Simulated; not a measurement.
# Atoms in OsSbTe

OsSbTe in the monoclinic space group P2₁/c, with a = 6.586 Å, b = 6.493 Å, c = 6.660 Å and β = 114.0°. The picture shows the structure after relaxing cell and atoms with LDA.

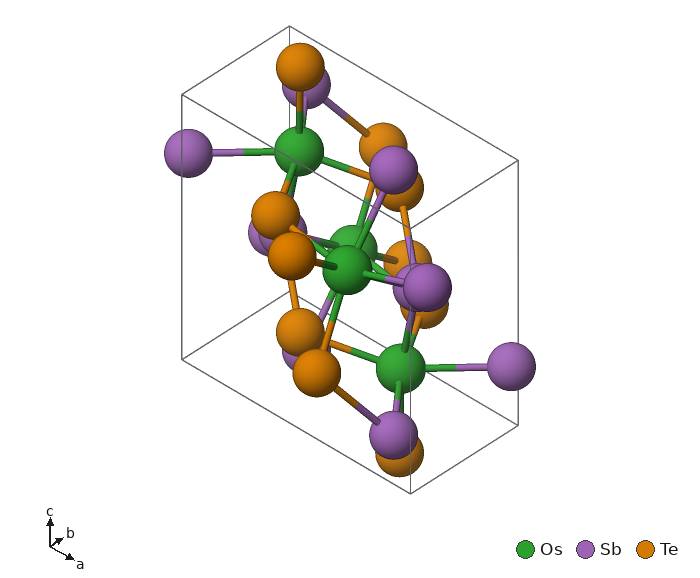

The frame is the conventional cell. Atoms beyond the cell are drawn where they complete the neighbours of those inside.

Each Os has three Te and three Sb neighbours, 2.58–2.67 Å away. Each Sb is bound to three Os and one Te. Each Te is bound to three Os and one Sb. The bonds link all atoms into one three-dimensional net.

The conventional cell holds 4 formula units in 260.2 Å³, which makes a density of 11.22 g/cm³. Whether OsSbTe takes this structure at room conditions isn't tested here.

Measured cost: 2 min on 4 threads of Arm Neoverse V2, shared host (cell relaxation, LDA, SbTeOs, 12 atoms, k-mesh 5×4×5, cutoff 420 eV).
